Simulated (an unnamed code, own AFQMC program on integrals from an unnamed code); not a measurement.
**W2 (singlet): quantum Monte Carlo beside coupled cluster, def2-TZVP**

How near does AFQMC come to the top of the ladder for W2 (singlet)?

Program: unnamed code, Gaussian basis, and an in-house AFQMC program on its integrals; all values are calculated. Level of theory: def2-TZVP, frozen cores. These are calculated values, not measurements.

Plan: CCSD(T) on RHF; PBE (unrestricted); CCSDT(Q) on RHF; CCSD(T) on RHF; CCSD(T) on RHF; r2SCAN (unrestricted); PBE0 (unrestricted); B3LYP (unrestricted); wB97M-V (unrestricted); B2PLYP (unrestricted); Phaseless AFQMC, single-determinant trial on RHF; UHF; CCSD(T) on UHF; CCSDT(Q) on UHF; Phaseless AFQMC, single-determinant trial on UHF.

4 further runs of the same task are left out: 4 that didn't finish.

**1. The system**

The geometry is a PBE0/def2-TZVP stationary point (not a proven minimum). No spin-orbit coupling is included. Elements past krypton take def2 core potentials.

2 atoms, charge 0, spin multiplicity 1.

Atoms are counted from 1 here; the program's logs count them from 0.

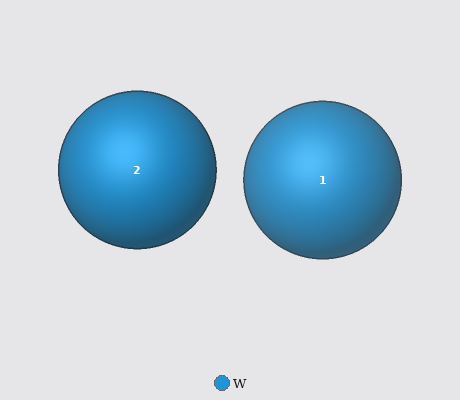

The geometry (tungsten blue); atoms are numbered from 1 in the order of the file.

**2. CCSD(T) on RHF**

File in.yaml:

```yaml
crystal:
  periodic: [false, false, false]
  atoms:
    - {symbol: W, position_ang: [0.000000, 0.000000, 0.000000]}
    - {symbol: W, position_ang: [0.000000, 0.000000, 1.991200]}
basis:
  gaussian: {orbitals: def2-TZVP}
magnetization: {spin_polarized: false}
correlation: {method: ccsd_t, electrons: outside_noble_gas, hamiltonian_folder: ham}
```

On the command line:

```console
$ dft run in.yaml --threads 1 --pin off --events-out ev --progress --plain --max-ram 24576MiB --backend cuda --devices 0, --max-vram 18GiB
```

The log of the run, cut to the lines that bear on the results:

```text
Functional definition: HF
  name "HF"
  cite "Fock, Z. Phys. 61, 126 (1930) doi:10.1007/BF01340294"
  parent pbe
[...]
744 factors; integrals over basis functions are off by at most 7.9e-4 eV
[...]
mean field -3604.83726819 eV, -132.4753261594 hartree, gradient 1.3e-6 eV, S^2 0.000000; 18 other end points of the search recorded, 0 dependent functions left out; unrestricted orbitals would lower it
[...]
determinant -3604.83726819 eV, -132.4753261594 hartree, with singles and doubles -3617.44186853 eV, -132.9385366784 hartree
determinant -3603.82568321 eV, -132.4381510973 hartree, with singles and doubles -3616.74146138 eV, -132.9127971904 hartree
determinant -3603.38704067 eV, -132.4220312812 hartree, with singles and doubles -3614.87895621 eV, -132.8443513878 hartree
determinant -3603.38510848 eV, -132.4219602746 hartree, with singles and doubles -3613.15115361 eV, -132.7808558135 hartree
determinant -3598.87090285 eV, -132.2560662773 hartree, with singles and doubles -3607.55142983 eV, -132.5750697601 hartree
determinant -3598.12454760 eV, -132.2286382281 hartree, with singles and doubles -3609.12742061 eV, -132.6329863529 hartree
determinant -3604.83726819 eV, -132.4753261594 hartree, with singles and doubles -3617.38461550 eV, -132.9364326683 hartree
determinant -3604.83726819 eV, -132.4753261594 hartree, with singles and doubles -3617.41751617 eV, -132.9376417458 hartree
determinant -3603.82568321 eV, -132.4381510973 hartree, with singles and doubles -3616.98570169 eV, -132.9217728560 hartree
unrestricted determinant -3608.67863237 eV, -132.6164936895 hartree, S^2 3.5926
8 core orbitals not correlated: weight in the atoms' cores, before any rotation towards them, 0.996 or more for the frozen orbitals, at most 0.003 for the correlated occupied ones
reference -3603.82568321 eV, -132.4381510973 hartree; 6, 6 occupied and 66, 66 virtual orbitals, 744 factors
second order -21.98616086 eV of doubles, -0.00000000 eV of singles
cycle   1  -13.16001151 eV  change    7.0e-6 eV  update   1.2e-6
perturbative correction -1.71377730 eV, -0.0629801540 hartree
WARN: the results are in doubt because among natural orbitals full CI differs from the method by -0.341 eV
Total energy: -3618.69947202 eV, -132.9847527540 hartree
In doubt: among natural orbitals full CI differs from the method by -0.341 eV
```

It took 19 s on 1 × NVIDIA H100 80GB HBM3 with 1 thread of AMD EPYC 7R13 (Zen 3), shared host; peak host memory 1.8 GiB.

From the report: correlation -14.8738 eV; T1 0.043; largest double amplitude 0.14. Mind the lines of doubt at the end of the log.

This run also writes the integrals to the folder ham.

**3. PBE (unrestricted)**

File in.yaml:

```yaml
crystal:
  periodic: [false, false, false]
  atoms:
    - {symbol: W, position_ang: [0.000000, 0.000000, 0.000000]}
    - {symbol: W, position_ang: [0.000000, 0.000000, 1.991200]}
basis:
  gaussian: {orbitals: def2-TZVP}
magnetization: {spin_polarized: true, initial_magnetization: 0}
hamiltonian: {xc: {name: PBE}}
output: {orbitals: {seedname: orbitals}}
```

On the command line:

```console
$ dft run in.yaml --threads 1 --pin off --events-out ev --progress --plain --max-ram 8192MiB --backend cpu
```

The log of the run, cut to the lines that bear on the results:

```text
Functional definition: PBE
  name "PBE"
  cite "Perdew, Burke & Ernzerhof, Phys. Rev. Lett. 77, 3865 (1996) doi:10.1103/PhysRevLett.77.3865"
  parent pbe
[...]
648 factors; their error is unknown
[...]
mean field -3649.07786427 eV, -134.1011380782 hartree, gradient 1.1e-5 eV, S^2 0.613549; 22 other end points of the search recorded, 0 dependent functions left out
reference -3649.07789391 eV, -134.1011391675 hartree; 14, 14 occupied and 66, 66 virtual orbitals, 648 factors
Total energy: -3649.07789391 eV, -134.1011391675 hartree
```

It took 41 s on 1 thread of AMD EPYC 7R13 (Zen 3), shared host; peak memory 1.8 GiB.

From the report: ⟨S²⟩ of the determinant 0.614 (pure singlet: 0.00). The determinant is far from a pure spin state, so its energy mixes those of several spin states (harmless only where they are near-degenerate, as at dissociation).

**4. CCSDT(Q) on RHF**

File in.yaml:

```yaml
crystal:
  periodic: [false, false, false]
  atoms:
    - {symbol: W, position_ang: [0.000000, 0.000000, 0.000000]}
    - {symbol: W, position_ang: [0.000000, 0.000000, 1.991200]}
basis:
  gaussian: {orbitals: def2-TZVP}
magnetization: {spin_polarized: false}
correlation: {method: ccsdt_q, electrons: outside_noble_gas}
```

On the command line:

```console
$ dft run in.yaml --threads 1 --pin off --events-out ev --progress --plain --max-ram 24576MiB --backend cuda --devices 0, --max-vram 18GiB
```

The log of the run, cut to the lines that bear on the results:

```text
Functional definition: HF
  name "HF"
  cite "Fock, Z. Phys. 61, 126 (1930) doi:10.1007/BF01340294"
  parent pbe
[...]
1207 factors; integrals over basis functions are off by at most 1.1e-7 eV
[...]
mean field -3604.83735599 eV, -132.4753293861 hartree, gradient 1.4e-6 eV, S^2 0.000000; 18 other end points of the search recorded, 0 dependent functions left out; unrestricted orbitals would lower it
[...]
determinant -3604.83735599 eV, -132.4753293861 hartree, with singles and doubles -3617.44194020 eV, -132.9385393122 hartree
determinant -3603.82578208 eV, -132.4381547305 hartree, with singles and doubles -3616.74153888 eV, -132.9128000384 hartree
determinant -3603.38712049 eV, -132.4220342145 hartree, with singles and doubles -3614.87903040 eV, -132.8443541142 hartree
[...]
determinant -3604.83735599 eV, -132.4753293861 hartree, with singles and doubles -3617.38469603 eV, -132.9364356279 hartree
determinant -3604.83735599 eV, -132.4753293861 hartree, with singles and doubles -3617.41758265 eV, -132.9376441887 hartree
determinant -3603.82578208 eV, -132.4381547305 hartree, with singles and doubles -3616.98577428 eV, -132.9217755239 hartree
unrestricted determinant -3608.67869559 eV, -132.6164960128 hartree, S^2 3.5925
8 core orbitals not correlated: weight in the atoms' cores, before any rotation towards them, 0.996 or more for the frozen orbitals, at most 0.003 for the correlated occupied ones
reference -3603.82578208 eV, -132.4381547305 hartree; 6, 6 occupied and 66, 66 virtual orbitals, 1207 factors
second order -21.98613972 eV of doubles, -0.00000000 eV of singles
cycle   1  -6.56010320 eV  change     1.5e1 eV  update   8.2e-1
[...]
cycle  22  -14.50845038 eV  change   -1.1e-6 eV  update   1.2e-6
perturbative correction -0.76189474 eV, -0.0279991154 hartree
Total energy: -3619.09612720 eV, -132.9993295632 hartree
```

It took 23 s on 1 × NVIDIA H100 80GB HBM3 with 1 thread of AMD EPYC 7R13 (Zen 3), shared host; peak host memory 1.8 GiB.

From the report: correlation -15.2703 eV; T1 0.037; largest double amplitude 0.18.

**5. CCSD(T) on RHF**

File in.yaml:

```yaml
crystal:
  periodic: [false, false, false]
  atoms:
    - {symbol: W, position_ang: [0.000000, 0.000000, 0.000000]}
    - {symbol: W, position_ang: [0.000000, 0.000000, 1.991200]}
basis:
  gaussian: {orbitals: def2-TZVPP}
magnetization: {spin_polarized: false}
correlation: {method: ccsd_t, electrons: outside_noble_gas}
```

The command is unchanged.

The log of the run, cut to the lines that bear on the results:

```text
Functional definition: HF
  name "HF"
  cite "Fock, Z. Phys. 61, 126 (1930) doi:10.1007/BF01340294"
  parent pbe
[...]
744 factors; integrals over basis functions are off by at most 8.7e-4 eV
[...]
mean field -3605.06711348 eV, -132.4837728180 hartree, gradient 2.5e-6 eV, S^2 0.000000; 16 other end points of the search recorded, 0 dependent functions left out; unrestricted orbitals would lower it
[...]
determinant -3605.06711348 eV, -132.4837728180 hartree, with singles and doubles -3618.53525861 eV, -132.9787180225 hartree
determinant -3604.04794282 eV, -132.4463189872 hartree, with singles and doubles -3618.15006629 eV, -132.9645624658 hartree
determinant -3603.61838257 eV, -132.4305329393 hartree, with singles and doubles -3614.50742227 eV, -132.8306977673 hartree
determinant -3603.61281501 eV, -132.4303283351 hartree, with singles and doubles -3615.99856894 eV, -132.8854963969 hartree
[...]
determinant -3605.06711348 eV, -132.4837728180 hartree, with singles and doubles -3618.58497414 eV, -132.9805450346 hartree
determinant -3604.04794282 eV, -132.4463189872 hartree, with singles and doubles -3618.17925734 eV, -132.9656352174 hartree
unrestricted determinant -3608.86728632 eV, -132.6234265942 hartree, S^2 3.5821
8 core orbitals not correlated: weight in the atoms' cores, before any rotation towards them, 0.996 or more for the frozen orbitals, at most 0.003 for the correlated occupied ones
reference -3604.04794282 eV, -132.4463189872 hartree; 6, 6 occupied and 98, 98 virtual orbitals, 744 factors
second order -23.37092405 eV of doubles, -0.00000000 eV of singles
cycle   1  -14.13130117 eV  change    1.3e-5 eV  update   2.6e-6
perturbative correction -2.01472572 eV, -0.0740398047 hartree
WARN: the results are in doubt because among natural orbitals full CI differs from the method by -0.330 eV
Total energy: -3620.19396971 eV, -133.0396745312 hartree
In doubt: among natural orbitals full CI differs from the method by -0.330 eV
```

It took 15 s on 1 × NVIDIA H100 80GB HBM3 with 1 thread of AMD EPYC 7R13 (Zen 3), shared host; peak host memory 1.8 GiB.

From the report: correlation -16.1460 eV; T1 0.042; largest double amplitude 0.13. The program marks this result as in doubt; its last lines say why.

**6. CCSD(T) on RHF**

Edit in.yaml of step 5 so:

```diff
@@ -6,3 +6,3 @@
 basis:
-  gaussian: {orbitals: def2-TZVPP}
+  gaussian: {orbitals: "def2-QZVPP.json"}
 magnetization: {spin_polarized: false}
```

The command is unchanged.

The log of the run, cut to the lines that bear on the results:

```text
Functional definition: HF
  name "HF"
  cite "Fock, Z. Phys. 61, 126 (1930) doi:10.1007/BF01340294"
  parent pbe
[...]
1007 factors; integrals over basis functions are off by at most 4.9e-4 eV
[...]
mean field -3605.12738079 eV, -132.4859876011 hartree, gradient 1.3e-6 eV, S^2 0.000000; 18 other end points of the search recorded, 0 dependent functions left out; unrestricted orbitals would lower it
[...]
determinant -3605.12738079 eV, -132.4859876011 hartree, with singles and doubles -3618.98497994 eV, -132.9952449766 hartree
determinant -3604.10793066 eV, -132.4485234997 hartree, with singles and doubles -3618.58674072 eV, -132.9806099554 hartree
determinant -3603.69268982 eV, -132.4332636802 hartree, with singles and doubles -3616.68078908 eV, -132.9105675242 hartree
determinant -3603.67928510 eV, -132.4327710659 hartree, with singles and doubles -3615.14317460 eV, -132.8540612343 hartree
[...]
determinant -3605.12738079 eV, -132.4859876011 hartree, with singles and doubles -3618.96520376 eV, -132.9945182155 hartree
determinant -3604.10793066 eV, -132.4485234997 hartree, with singles and doubles -3618.56501385 eV, -132.9798115076 hartree
unrestricted determinant -3608.93119108 eV, -132.6257750508 hartree, S^2 3.5845
8 core orbitals not correlated: weight in the atoms' cores, before any rotation towards them, 0.996 or more for the frozen orbitals, at most 0.003 for the correlated occupied ones
reference -3604.10793066 eV, -132.4485234997 hartree; 6, 6 occupied and 148, 148 virtual orbitals, 1007 factors
second order -23.87240454 eV of doubles, -0.00000000 eV of singles
cycle   1  -14.45710373 eV  change   -2.1e-5 eV  update   3.8e-6
[...]
cycle   3  -14.45709518 eV  change   -7.2e-6 eV  update   1.5e-6
perturbative correction -2.11323253 eV, -0.0776598629 hartree
WARN: the results are in doubt because among natural orbitals full CI differs from the method by -0.326 eV
Total energy: -3620.67825837 eV, -133.0574718111 hartree
In doubt: among natural orbitals full CI differs from the method by -0.326 eV
```

It took 18 s on 1 × NVIDIA H100 80GB HBM3 with 1 thread of AMD EPYC 7R13 (Zen 3), shared host; peak host memory 1.8 GiB.

From the report: correlation -16.5703 eV; T1 0.042; largest double amplitude 0.13. The program marks this result as in doubt; its last lines say why.

**7. r2SCAN (unrestricted)**

File in.yaml:

```yaml
crystal:
  periodic: [false, false, false]
  atoms:
    - {symbol: W, position_ang: [0.000000, 0.000000, 0.000000]}
    - {symbol: W, position_ang: [0.000000, 0.000000, 1.991200]}
basis:
  gaussian: {orbitals: def2-TZVP}
magnetization: {spin_polarized: true, initial_magnetization: 0}
hamiltonian: {xc: {name: r2SCAN}}
```

On the command line:

```console
$ dft run in.yaml --threads 1 --pin off --events-out ev --progress --plain --max-ram 8192MiB --backend cpu
```

The log of the run, cut to the lines that bear on the results:

```text
Functional definition: r2SCAN
  name "r2SCAN"
  cite "Furness, Kaplan, Ning, Perdew & Sun, J. Phys. Chem. Lett. 11, 8208 (2020) doi:10.1021/acs.jpclett.0c02405"
  cite "Furness, Kaplan, Ning, Perdew & Sun, J. Phys. Chem. Lett. 11, 9248 (2020) doi:10.1021/acs.jpclett.0c03077"
  parent r2scan
[...]
648 factors; their error is unknown
[...]
mean field -3648.20495035 eV, -134.0690590834 hartree, gradient 2.3e-5 eV, S^2 1.666651; 22 other end points of the search recorded, 0 dependent functions left out
reference -3648.20496794 eV, -134.0690597298 hartree; 14, 14 occupied and 66, 66 virtual orbitals, 648 factors
Total energy: -3648.20496794 eV, -134.0690597298 hartree
```

Wall time 97 s (1 thread of AMD EPYC 7R13 (Zen 3), shared host); peak memory 1.8 GiB.

From the report: ⟨S²⟩ of the determinant 1.667 (pure singlet: 0.00). The determinant is far from a pure spin state, so its energy mixes those of several spin states (harmless only where they are near-degenerate, as at dissociation).

**8. PBE0 (unrestricted)**

Edit in.yaml of step 7 so:

```diff
@@ -8,2 +8,3 @@
 magnetization: {spin_polarized: true, initial_magnetization: 0}
-hamiltonian: {xc: {name: r2SCAN}}
+hamiltonian: {xc: {name: PBE0}}
+output: {orbitals: {seedname: orbitals}}
```

Same command.

The log of the run, cut to the lines that bear on the results:

```text
Functional definition: PBE0
  name "PBE0"
  cite "Adamo & Barone, J. Chem. Phys. 110, 6158 (1999) doi:10.1063/1.478522"
  cite "Perdew, Burke & Ernzerhof, Phys. Rev. Lett. 77, 3865 (1996) doi:10.1103/PhysRevLett.77.3865"
  parent pbe
[...]
800 factors; their error is unknown
[...]
mean field -3645.59185772 eV, -133.9730297001 hartree, gradient 1.5e-5 eV, S^2 1.651330; 12 other end points of the search recorded, 0 dependent functions left out
reference -3645.59188098 eV, -133.9730305551 hartree; 14, 14 occupied and 66, 66 virtual orbitals, 800 factors
Total energy: -3645.59188098 eV, -133.9730305551 hartree
```

Run time: 32 s. Hardware: 1 thread of AMD EPYC 7R13 (Zen 3), shared host; peak memory 1.8 GiB.

From the report: ⟨S²⟩ of the determinant 1.651 (pure singlet: 0.00). The determinant is far from a pure spin state, so its energy mixes those of several spin states (harmless only where they are near-degenerate, as at dissociation).

**9. B3LYP (unrestricted)**

Edit in.yaml of step 8 so:

```diff
@@ -8,3 +8,2 @@
 magnetization: {spin_polarized: true, initial_magnetization: 0}
-hamiltonian: {xc: {name: PBE0}}
-output: {orbitals: {seedname: orbitals}}
+hamiltonian: {xc: {name: B3LYP}}
```

Same command.

The log of the run, cut to the lines that bear on the results:

```text
Functional definition: B3LYP
  name "B3LYP"
  cite "Stephens, Devlin, Chabalowski & Frisch, J. Phys. Chem. 98, 11623 (1994) doi:10.1021/j100096a001"
  cite "Becke, Phys. Rev. A 38, 3098 (1988) doi:10.1103/PhysRevA.38.3098"
  cite "Lee, Yang & Parr, Phys. Rev. B 37, 785 (1988) doi:10.1103/PhysRevB.37.785"
  cite "Vosko, Wilk & Nusair, Can. J. Phys. 58, 1200 (1980) doi:10.1139/p80-159"
[...]
786 factors; their error is unknown
[...]
mean field -3647.41805830 eV, -134.0401413339 hartree, gradient 3.3e-5 eV, S^2 1.066326; 14 other end points of the search recorded, 0 dependent functions left out
reference -3647.41822768 eV, -134.0401475582 hartree; 14, 14 occupied and 66, 66 virtual orbitals, 786 factors
Total energy: -3647.41822768 eV, -134.0401475582 hartree
```

Wall time 37 s (1 thread of AMD EPYC 7R13 (Zen 3), shared host); peak memory 1.8 GiB.

From the report: ⟨S²⟩ of the determinant 1.066 (pure singlet: 0.00). The determinant is far from a pure spin state, so its energy mixes those of several spin states (harmless only where they are near-degenerate, as at dissociation).

**10. wB97M-V (unrestricted)**

Edit in.yaml of step 9 so:

```diff
@@ -8,2 +8,3 @@
 magnetization: {spin_polarized: true, initial_magnetization: 0}
-hamiltonian: {xc: {name: B3LYP}}
+hamiltonian: {xc: {name: wB97M-V}}
+output: {orbitals: {seedname: orbitals}}
```

The command is unchanged.

The log of the run, cut to the lines that bear on the results:

```text
Functional definition: wB97M-V
  name "wB97M-V"
  cite "Mardirossian & Head-Gordon, J. Chem. Phys. 144, 214110 (2016) doi:10.1063/1.4952647"
  cite "Becke, J. Chem. Phys. 107, 8554 (1997) doi:10.1063/1.475007"
  cite "Vydrov & Van Voorhis, J. Chem. Phys. 133, 244103 (2010) doi:10.1063/1.3521275"
  # Of w^i u^j: cxij and so on, Table III.
[...]
  gx(w, u) = 1 - cx + cx01*u + cx10*w
  gss(w, u) = css00 + css04*u^4 + css10*w + css20*w^2 + css43*w^4*u^3
  gos(w, u) = cos00 + cos10*w + (cos20 + cos21*u)*w^2 + (cos60 + cos61*u)*w^6
[...]
      + integral(e_c_pw_mod_opposite_spin*gos(b97_w_opposite, b97_u_opposite)) + vv10(b, c)
736 factors; their error is unknown
151 factors; integrals over basis functions are off by at most 1.9e-5 eV
[...]
mean field -3640.10737590 eV, -133.7714787108 hartree, gradient 1.8e-5 eV, S^2 1.613304; 13 other end points of the search recorded, 0 dependent functions left out
reference -3640.10740998 eV, -133.7714799633 hartree; 14, 14 occupied and 66, 66 virtual orbitals, 736 factors
Total energy: -3640.10740998 eV, -133.7714799633 hartree
```

Wall time 2 min (1 thread of AMD EPYC 7R13 (Zen 3), shared host); peak memory 1.8 GiB.

From the report: ⟨S²⟩ of the determinant 1.613 (pure singlet: 0.00). The determinant is far from a pure spin state, so its energy mixes those of several spin states (harmless only where they are near-degenerate, as at dissociation).

**11. B2PLYP (unrestricted)**

Edit in.yaml of step 10 so:

```diff
@@ -8,3 +8,3 @@
 magnetization: {spin_polarized: true, initial_magnetization: 0}
-hamiltonian: {xc: {name: wB97M-V}}
-output: {orbitals: {seedname: orbitals}}
+hamiltonian: {xc: {name: B2PLYP}}
+correlation: {electrons: outside_noble_gas}
```

Same command.

The log of the run, cut to the lines that bear on the results:

```text
Functional definition: B2PLYP
  name "B2PLYP"
  cite "Grimme, J. Chem. Phys. 124, 034108 (2006) doi:10.1063/1.2148954"
  cite "Becke, Phys. Rev. A 38, 3098 (1988) doi:10.1103/PhysRevA.38.3098"
  cite "Lee, Yang & Parr, Phys. Rev. B 37, 785 (1988) doi:10.1103/PhysRevB.37.785"
[...]
744 factors; integrals over basis functions are off by at most 7.9e-4 eV
[...]
mean field -3631.40624828 eV, -133.4517181687 hartree, gradient 5.9e-6 eV, S^2 2.162661; 11 other end points of the search recorded, 0 dependent functions left out
8 core orbitals not correlated: weight in the atoms' cores, before any rotation towards them, 0.996 or more for the frozen orbitals, at most 0.002 for the correlated occupied ones
reference -3631.40635562 eV, -133.4517221135 hartree; 6, 6 occupied and 66, 66 virtual orbitals, 744 factors
second order -14.97860006 eV of doubles, -0.00000000 eV of singles
Total energy: -3635.45057764 eV, -133.6003445313 hartree
```

It took 33 s on 1 thread of AMD EPYC 7R13 (Zen 3), shared host; peak memory 1.8 GiB.

From the report: ⟨S²⟩ of the determinant 2.163 (pure singlet: 0.00). The determinant is far from a pure spin state, so its energy mixes those of several spin states (harmless only where they are near-degenerate, as at dissociation).

(Part 1 of 2 ends here.)
